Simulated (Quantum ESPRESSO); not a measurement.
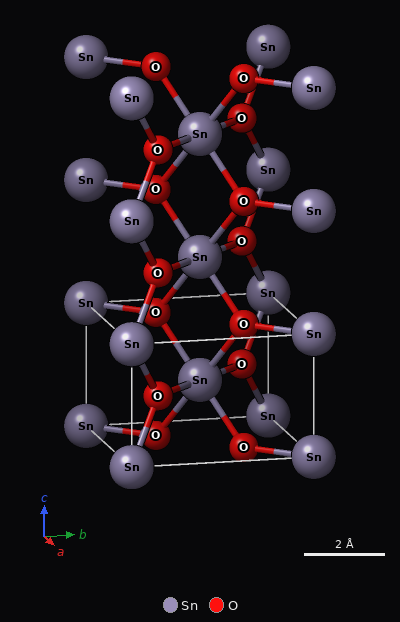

Figure 1. The structure (ball-and-stick view of the cell of the calculation, repeated 1 × 1 × 3, seen slightly off an axis). An atom can appear more than once, as a periodic image.

# Band-structure run of SnO2 (part 1 of 4)

The run: band-structure run of SnO2 (P4₂/mnm, 6 atoms in the cell). Method and program: Kohn-Sham DFT of a periodic cell, r2SCAN, SG15 PBE 1.2, no spin polarisation (Quantum ESPRESSO 7.5).

The structure derives from an entry of the Crystallography Open Database.

Output:
```
This program is part of the open-source Quantum ESPRESSO suite
     for quantum simulation of materials; please cite
         "P. Giannozzi et al., J. Phys.:Condens. Matter 21 395502 (2009);
         "P. Giannozzi et al., J. Phys.:Condens. Matter 29 465901 (2017);
         "P. Giannozzi et al., J. Chem. Phys. 152 154105 (2020);
          URL
     in publications or presentations arising from this work. More details at

     IMPORTANT: XC functional enforced from input :
     Exchange-correlation= R2SCAN
                           (   0   0   0   0   0 497 498)
     Any further DFT definition will be discarded
     Please, verify this is what you really want

     K-points division:     npool     =       2
     Subspace diagonalization in iterative solution of the eigenvalue problem:
     a serial algorithm will be used

     G-vector sticks info
     --------------------
     sticks:   dense  smooth     PW     G-vecs:    dense   smooth      PW
     Sum        2241    2241    641                53819    53819    8067

     Using Slab Decomposition

     bravais-lattice index     =            0
     lattice parameter (alat)  =       8.0000  a.u.
     unit-cell volume          =     482.7259 (a.u.)^3
     number of atoms/cell      =            6
     number of atomic types    =            2
     number of electrons       =        52.00
     number of Kohn-Sham states=           36
     kinetic-energy cutoff     =      88.0000  Ry
     charge density cutoff     =     352.0000  Ry
     scf convergence threshold =      1.0E-08
     mixing beta               =       0.5000
     number of iterations used =            8  plain     mixing
     Exchange-correlation= R2SCAN
                           (   0   0   0   0   0 497 498)

     celldm(1)=   8.000000  celldm(2)=   0.000000  celldm(3)=   0.000000
     celldm(4)=   0.000000  celldm(5)=   0.000000  celldm(6)=   0.000000

     crystal axes: (cart. coord. in units of alat)
               a(1) = (   1.119190   0.000000   0.000000 )
               a(2) = (   0.000000   1.119190   0.000000 )
               a(3) = (   0.000000   0.000000   0.752702 )

     reciprocal axes: (cart. coord. in units 2 pi/alat)
               b(1) = (  0.893503  0.000000  0.000000 )
               b(2) = (  0.000000  0.893503  0.000000 )
               b(3) = (  0.000000  0.000000  1.328548 )

     PseudoPot. # 1 for Sn read from file:
     Sn_ONCV_PBE-1.2.upf
     Pseudo is Norm-conserving, Zval = 14.0
     Generated using ONCVPSP code by D. R. Hamann
     Using radial grid of  602 points,  6 beta functions with:
                l(1) =   0
                l(2) =   0
                l(3) =   1
                l(4) =   1
                l(5) =   2
                l(6) =   2

     PseudoPot. # 2 for O  read from file:
     O_ONCV_PBE-1.2.upf
     Pseudo is Norm-conserving, Zval =  6.0
     Generated using ONCVPSP code by D. R. Hamann
     Using radial grid of  602 points,  4 beta functions with:
                l(1) =   0
                l(2) =   0
                l(3) =   1
                l(4) =   1

     atomic species   valence    mass     pseudopotential
     Sn               14.00   118.71000     Sn( 1.00)
     O                 6.00    15.99900     O ( 1.00)

     No symmetry found

   Cartesian axes

     site n.     atom                  positions (alat units)
         1        Sn     tau(   1) = (   0.5595951   0.5595951   0.3763508  )
         2        Sn     tau(   2) = (   0.0000000   0.0000000   0.0000000  )
         3        O      tau(   3) = (   0.9032985   0.2158918   0.3763508  )
         4        O      tau(   4) = (   0.7754870   0.7754870   0.0000000  )
         5        O      tau(   5) = (   0.2158918   0.9032985   0.3763508  )
         6        O      tau(   6) = (   0.3437033   0.3437033   0.0000000  )

     number of k points=    88  Fermi-Dirac smearing, width (Ry)=  0.0037
                       cart. coord. in units 2pi/alat
        k(    1) = (   0.0000000   0.0000000   0.0000000), wk =   0.0114286
        k(    2) = (   0.0000000   0.0000000   0.1897925), wk =   0.0228571
        k(    3) = (   0.0000000   0.0000000   0.3795851), wk =   0.0228571
        k(    4) = (   0.0000000   0.0000000   0.5693776), wk =   0.0228571
        k(    5) = (   0.0000000   0.1787006   0.0000000), wk =   0.0228571
        k(    6) = (   0.0000000   0.1787006   0.1897925), wk =   0.0228571
        k(    7) = (   0.0000000   0.1787006   0.3795851), wk =   0.0228571
        k(    8) = (   0.0000000   0.1787006   0.5693776), wk =   0.0228571
        k(    9) = (   0.0000000   0.1787006  -0.5693776), wk =   0.0228571
        k(   10) = (   0.0000000   0.1787006  -0.3795851), wk =   0.0228571
        k(   11) = (   0.0000000   0.1787006  -0.1897925), wk =   0.0228571
        k(   12) = (   0.0000000   0.3574012   0.0000000), wk =   0.0228571
        k(   13) = (   0.0000000   0.3574012   0.1897925), wk =   0.0228571
        k(   14) = (   0.0000000   0.3574012   0.3795851), wk =   0.0228571
        k(   15) = (   0.0000000   0.3574012   0.5693776), wk =   0.0228571
        k(   16) = (   0.0000000   0.3574012  -0.5693776), wk =   0.0228571
        k(   17) = (   0.0000000   0.3574012  -0.3795851), wk =   0.0228571
        k(   18) = (   0.0000000   0.3574012  -0.1897925), wk =   0.0228571
        k(   19) = (   0.1787006   0.0000000   0.0000000), wk =   0.0228571
        k(   20) = (   0.1787006   0.0000000   0.1897925), wk =   0.0228571
        k(   21) = (   0.1787006   0.0000000   0.3795851), wk =   0.0228571
        k(   22) = (   0.1787006   0.0000000   0.5693776), wk =   0.0228571
        k(   23) = (   0.1787006   0.0000000  -0.5693776), wk =   0.0228571
        k(   24) = (   0.1787006   0.0000000  -0.3795851), wk =   0.0228571
        k(   25) = (   0.1787006   0.0000000  -0.1897925), wk =   0.0228571
        k(   26) = (   0.1787006   0.1787006   0.0000000), wk =   0.0228571
        k(   27) = (   0.1787006   0.1787006   0.1897925), wk =   0.0228571
        k(   28) = (   0.1787006   0.1787006   0.3795851), wk =   0.0228571
        k(   29) = (   0.1787006   0.1787006   0.5693776), wk =   0.0228571
        k(   30) = (   0.1787006   0.1787006  -0.5693776), wk =   0.0228571
        k(   31) = (   0.1787006   0.1787006  -0.3795851), wk =   0.0228571
        k(   32) = (   0.1787006   0.1787006  -0.1897925), wk =   0.0228571
        k(   33) = (   0.1787006   0.3574012   0.0000000), wk =   0.0228571
        k(   34) = (   0.1787006   0.3574012   0.1897925), wk =   0.0228571
        k(   35) = (   0.1787006   0.3574012   0.3795851), wk =   0.0228571
        k(   36) = (   0.1787006   0.3574012   0.5693776), wk =   0.0228571
        k(   37) = (   0.1787006   0.3574012  -0.5693776), wk =   0.0228571
        k(   38) = (   0.1787006   0.3574012  -0.3795851), wk =   0.0228571
        k(   39) = (   0.1787006   0.3574012  -0.1897925), wk =   0.0228571
        k(   40) = (   0.1787006  -0.3574012   0.0000000), wk =   0.0228571
        k(   41) = (   0.1787006  -0.3574012   0.1897925), wk =   0.0228571
        k(   42) = (   0.1787006  -0.3574012   0.3795851), wk =   0.0228571
        k(   43) = (   0.1787006  -0.3574012   0.5693776), wk =   0.0228571
        k(   44) = (   0.1787006  -0.3574012  -0.5693776), wk =   0.0228571
        k(   45) = (   0.1787006  -0.3574012  -0.3795851), wk =   0.0228571
        k(   46) = (   0.1787006  -0.3574012  -0.1897925), wk =   0.0228571
        k(   47) = (   0.1787006  -0.1787006   0.0000000), wk =   0.0228571
        k(   48) = (   0.1787006  -0.1787006   0.1897925), wk =   0.0228571
        k(   49) = (   0.1787006  -0.1787006   0.3795851), wk =   0.0228571
        k(   50) = (   0.1787006  -0.1787006   0.5693776), wk =   0.0228571
        k(   51) = (   0.1787006  -0.1787006  -0.5693776), wk =   0.0228571
        k(   52) = (   0.1787006  -0.1787006  -0.3795851), wk =   0.0228571
        k(   53) = (   0.1787006  -0.1787006  -0.1897925), wk =   0.0228571
        k(   54) = (   0.3574012   0.0000000   0.0000000), wk =   0.0228571
        k(   55) = (   0.3574012   0.0000000   0.1897925), wk =   0.0228571
        k(   56) = (   0.3574012   0.0000000   0.3795851), wk =   0.0228571
        k(   57) = (   0.3574012   0.0000000   0.5693776), wk =   0.0228571
        k(   58) = (   0.3574012   0.0000000  -0.5693776), wk =   0.0228571
        k(   59) = (   0.3574012   0.0000000  -0.3795851), wk =   0.0228571
        k(   60) = (   0.3574012   0.0000000  -0.1897925), wk =   0.0228571
        k(   61) = (   0.3574012   0.1787006   0.0000000), wk =   0.0228571
        k(   62) = (   0.3574012   0.1787006   0.1897925), wk =   0.0228571
        k(   63) = (   0.3574012   0.1787006   0.3795851), wk =   0.0228571
        k(   64) = (   0.3574012   0.1787006   0.5693776), wk =   0.0228571
        k(   65) = (   0.3574012   0.1787006  -0.5693776), wk =   0.0228571
        k(   66) = (   0.3574012   0.1787006  -0.3795851), wk =   0.0228571
        k(   67) = (   0.3574012   0.1787006  -0.1897925), wk =   0.0228571
        k(   68) = (   0.3574012   0.3574012   0.0000000), wk =   0.0228571
        k(   69) = (   0.3574012   0.3574012   0.1897925), wk =   0.0228571
        k(   70) = (   0.3574012   0.3574012   0.3795851), wk =   0.0228571
        k(   71) = (   0.3574012   0.3574012   0.5693776), wk =   0.0228571
        k(   72) = (   0.3574012   0.3574012  -0.5693776), wk =   0.0228571
        k(   73) = (   0.3574012   0.3574012  -0.3795851), wk =   0.0228571
        k(   74) = (   0.3574012   0.3574012  -0.1897925), wk =   0.0228571
        k(   75) = (   0.3574012  -0.3574012   0.0000000), wk =   0.0228571
        k(   76) = (   0.3574012  -0.3574012   0.1897925), wk =   0.0228571
        k(   77) = (   0.3574012  -0.3574012   0.3795851), wk =   0.0228571
        k(   78) = (   0.3574012  -0.3574012   0.5693776), wk =   0.0228571
        k(   79) = (   0.3574012  -0.3574012  -0.5693776), wk =   0.0228571
        k(   80) = (   0.3574012  -0.3574012  -0.3795851), wk =   0.0228571
        k(   81) = (   0.3574012  -0.3574012  -0.1897925), wk =   0.0228571
        k(   82) = (   0.3574012  -0.1787006   0.0000000), wk =   0.0228571
        k(   83) = (   0.3574012  -0.1787006   0.1897925), wk =   0.0228571
        k(   84) = (   0.3574012  -0.1787006   0.3795851), wk =   0.0228571
        k(   85) = (   0.3574012  -0.1787006   0.5693776), wk =   0.0228571
        k(   86) = (   0.3574012  -0.1787006  -0.5693776), wk =   0.0228571
        k(   87) = (   0.3574012  -0.1787006  -0.3795851), wk =   0.0228571
        k(   88) = (   0.3574012  -0.1787006  -0.1897925), wk =   0.0228571

     Dense  grid:    53819 G-vectors     FFT dimensions: (  54,  54,  36)

     WARNING: libxc functional with ID  497 depends
      on external parameters: check the user_guide of
      QE if you need to modify them or to check their
      default values.

     WARNING: libxc functional with ID  498 depends
      on external parameters: check the user_guide of
      QE if you need to modify them or to check their
      default values.

     Initial potential from superposition of free atoms

     starting charge      51.8229, renormalised to      52.0000
     Starting wfcs are random

     Self-consistent Calculation

     iteration #  1     ecut=    88.00 Ry     beta= 0.50
     Davidson diagonalization with overlap
     ethr =  1.00E-02,  avg # of iterations = 10.0

     total energy              =    -367.14553748 Ry
     estimated scf accuracy    <      84.45367349 Ry

     iteration #  2     ecut=    88.00 Ry     beta= 0.50
     Davidson diagonalization with overlap
     ethr =  1.00E-02,  avg # of iterations =  1.0

     total energy              =    -367.71791173 Ry
     estimated scf accuracy    <      16.58101987 Ry

     iteration #  3     ecut=    88.00 Ry     beta= 0.50
     Davidson diagonalization with overlap
     ethr =  1.00E-02,  avg # of iterations =  1.0

     total energy              =    -367.76881428 Ry
     estimated scf accuracy    <       1.90179112 Ry

     iteration #  4     ecut=    88.00 Ry     beta= 0.50
     Davidson diagonalization with overlap
     ethr =  3.66E-03,  avg # of iterations =  1.0

     total energy              =    -367.78120352 Ry
     estimated scf accuracy    <       0.00339125 Ry

     iteration #  5     ecut=    88.00 Ry     beta= 0.50
     Davidson diagonalization with overlap
     ethr =  6.52E-06,  avg # of iterations =  5.8

     total energy              =    -367.78155787 Ry
     estimated scf accuracy    <       0.00235396 Ry

     iteration #  6     ecut=    88.00 Ry     beta= 0.50
     Davidson diagonalization with overlap
     ethr =  4.53E-06,  avg # of iterations =  1.0

     total energy              =    -367.78156305 Ry
     estimated scf accuracy    <       0.00055771 Ry

     iteration #  7     ecut=    88.00 Ry     beta= 0.50
     Davidson diagonalization with overlap
     ethr =  1.07E-06,  avg # of iterations =  1.1

     total energy              =    -367.78156757 Ry
     estimated scf accuracy    <       0.00000905 Ry

     iteration #  8     ecut=    88.00 Ry     beta= 0.50
     Davidson diagonalization with overlap
     ethr =  1.74E-08,  avg # of iterations =  1.0

     total energy              =    -367.78156779 Ry
     estimated scf accuracy    <       0.00000186 Ry

     iteration #  9     ecut=    88.00 Ry     beta= 0.50
     Davidson diagonalization with overlap
     ethr =  3.58E-09,  avg # of iterations =  1.0

     total energy              =    -367.78156781 Ry
     estimated scf accuracy    <       0.00000017 Ry

     iteration # 10     ecut=    88.00 Ry     beta= 0.50
     Davidson diagonalization with overlap
     ethr =  3.33E-10,  avg # of iterations =  1.1

     total energy              =    -367.78156781 Ry
     estimated scf accuracy    <       0.00000002 Ry

     iteration # 11     ecut=    88.00 Ry     beta= 0.50
     Davidson diagonalization with overlap
     ethr =  4.67E-11,  avg # of iterations =  1.3

     total energy              =    -367.78156781 Ry
     estimated scf accuracy    <       0.00000002 Ry

     iteration # 12     ecut=    88.00 Ry     beta= 0.50
     Davidson diagonalization with overlap
     ethr =  4.29E-11,  avg # of iterations =  1.0

     End of self-consistent calculation

          k = 0.0000 0.0000 0.0000 (  6657 PWs)   bands (ev):

   -10.9620 -10.1098  -9.4224  -9.4224  -9.4219  -9.4004  -9.2133  -9.1151
    -9.1151  -9.1137  -8.9979  -7.7451  -7.7451  -5.4291   2.2235   6.4300
     6.4300   6.5120   7.4361   8.4923   8.6975   9.3957   9.3957   9.7872
     9.7872  10.5334  11.7766  16.9883  17.4362  17.4362  21.6140  21.7742
    23.3901  23.3901  24.1063  24.1779

          k = 0.0000 0.0000 0.1898 (  6722 PWs)   bands (ev):

   -10.8472  -9.9011  -9.7778  -9.7778  -9.4627  -9.3609  -9.2040  -9.1450
    -9.1450  -9.1143  -8.9601  -7.2596  -7.2596  -5.6093   2.2006   6.3707
     6.6213   6.6213   7.2107   7.5693   8.5006   8.6469   8.6469   9.8221
     9.8221  10.3638  13.0466  17.3749  18.3117  18.3117  20.4853  22.9235
    23.3022  23.3022  23.8838  24.0724

          k = 0.0000 0.0000 0.3796 (  6746 PWs)   bands (ev):

   -10.5490 -10.2943 -10.2943  -9.6193  -9.3741  -9.2621  -9.1940  -9.1940
    -9.1803  -9.1184  -8.7787  -6.4474  -6.4474  -6.1649   2.2507   5.2993
     6.2543   6.9570   6.9570   7.5520   7.5520   7.8860   7.9542   9.6569
     9.6569   9.8938  14.9516  17.7797  19.9659  20.1097  20.1097  22.9943
    22.9943  23.0267  23.9407  24.0276

          k = 0.0000 0.0000 0.5694 (  6758 PWs)   bands (ev):

   -10.5954 -10.5954 -10.1790  -9.8479  -9.2311  -9.2311  -9.1599  -9.1525
    -9.1363  -9.1304  -8.0678  -7.0547  -5.8854  -5.8854   2.6765   3.7023
     6.3598   6.3598   6.5061   7.1202   7.8453   7.8453   8.5413   9.2350
     9.3499   9.3499  16.4198  17.3841  20.5105  21.6619  21.6619  21.7492
    22.4971  22.4971  24.1228  24.5578

          k = 0.0000 0.1787 0.0000 (  6707 PWs)   bands (ev):

   -10.8880 -10.1275  -9.5508  -9.4196  -9.4195  -9.4125  -9.2029  -9.1218
    -9.1187  -9.1185  -8.9670  -7.9536  -7.3924  -5.5653   2.4889   5.7397
     6.6334   6.6685   7.6677   8.2461   8.9191   9.0467   9.4054   9.4236
     9.8140  10.3414  12.7578  16.6706  17.6016  17.7322  21.9953  22.1646
    23.0352  23.4024  24.0464  24.2597

          k = 0.0000 0.1787 0.1898 (  6727 PWs)   bands (ev):

   -10.7820  -9.9790  -9.8691  -9.7832  -9.3621  -9.3528  -9.1949  -9.1453
    -9.1444  -9.1204  -8.9186  -7.5226  -7.0129  -5.6665   2.4796   5.8392
     6.0444   6.9492   7.2519   7.7198   8.4823   8.7739   8.9521   9.5834
     9.8084  10.2634  13.6205  17.1087  18.4339  18.5202  20.7864  22.8009
    23.1334  23.4408  23.9589  24.0206

          k = 0.0000 0.1787 0.3796 (  6736 PWs)   bands (ev):

   -10.6047 -10.4132 -10.1573  -9.4582  -9.4045  -9.2631  -9.1961  -9.1941
    -9.1688  -9.1219  -8.7680  -7.0140  -6.2984  -5.8506   2.5152   5.0529
     5.6654   6.2474   7.1872   7.1929   7.9125   8.4065   8.6031   9.6055
     9.7053   9.9305  15.2168  17.6325  19.9787  20.0602  20.1980  22.2171
    23.1067  23.5256  23.9554  24.0369

          k = 0.0000 0.1787 0.5694 (  6756 PWs)   bands (ev):

   -10.7176 -10.6992  -9.9597  -9.6554  -9.2397  -9.2366  -9.1531  -9.1465
    -9.1344  -9.1296  -8.1828  -7.3589  -5.7805  -5.7267   2.8387   3.6853
     5.6676   6.0202   6.4511   6.4848   8.5657   8.5801   8.7569   9.3163
     9.3526   9.4964  16.5495  17.3896  20.0334  20.5628  21.7774  22.1357
    22.8361  23.0213  24.1273  24.4651

          k = 0.0000 0.1787-0.5694 (  6756 PWs)   bands (ev):

   -10.7176 -10.6992  -9.9597  -9.6554  -9.2397  -9.2366  -9.1531  -9.1465
    -9.1344  -9.1296  -8.1828  -7.3589  -5.7805  -5.7267   2.8387   3.6853
     5.6676   6.0202   6.4511   6.4848   8.5657   8.5801   8.7569   9.3163
     9.3526   9.4964  16.5495  17.3896  20.0334  20.5628  21.7774  22.1357
    22.8361  23.0213  24.1273  24.4651

          k = 0.0000 0.1787-0.3796 (  6736 PWs)   bands (ev):

   -10.6047 -10.4132 -10.1573  -9.4582  -9.4045  -9.2631  -9.1961  -9.1941
    -9.1688  -9.1219  -8.7680  -7.0140  -6.2984  -5.8506   2.5152   5.0529
     5.6654   6.2474   7.1872   7.1929   7.9125   8.4065   8.6031   9.6055
     9.7053   9.9305  15.2168  17.6325  19.9787  20.0602  20.1980  22.2171
    23.1067  23.5256  23.9554  24.0369

          k = 0.0000 0.1787-0.1898 (  6727 PWs)   bands (ev):

   -10.7820  -9.9790  -9.8691  -9.7832  -9.3621  -9.3528  -9.1949  -9.1453
    -9.1444  -9.1204  -8.9186  -7.5226  -7.0129  -5.6665   2.4796   5.8392
     6.0444   6.9492   7.2519   7.7198   8.4823   8.7739   8.9521   9.5834
     9.8084  10.2634  13.6205  17.1087  18.4339  18.5202  20.7864  22.8009
    23.1334  23.4408  23.9589  24.0206

          k = 0.0000 0.3574 0.0000 (  6724 PWs)   bands (ev):

   -10.6735 -10.3597  -9.5523  -9.4586  -9.4148  -9.4147  -9.1763  -9.1452
    -9.1244  -9.1243  -8.7905  -8.4033  -6.6897  -6.0081   3.2755   4.4594
     7.1003   7.1833   7.6917   8.0119   8.2662   8.8686   9.4274   9.4417
     9.8791  10.0119  14.3774  15.8015  18.0300  18.1377  22.2173  22.3833
    23.2133  23.7234  23.9719  24.6352

          k = 0.0000 0.3574 0.1898 (  6724 PWs)   bands (ev):
```

Time and hardware: the r2SCAN band structure behind this (6 atoms in its input) needed 6.4 min of wall time on 2 MPI ranks of Intel Xeon 6975P-C (Granite Rapids). The host was shared, so the time is rough.
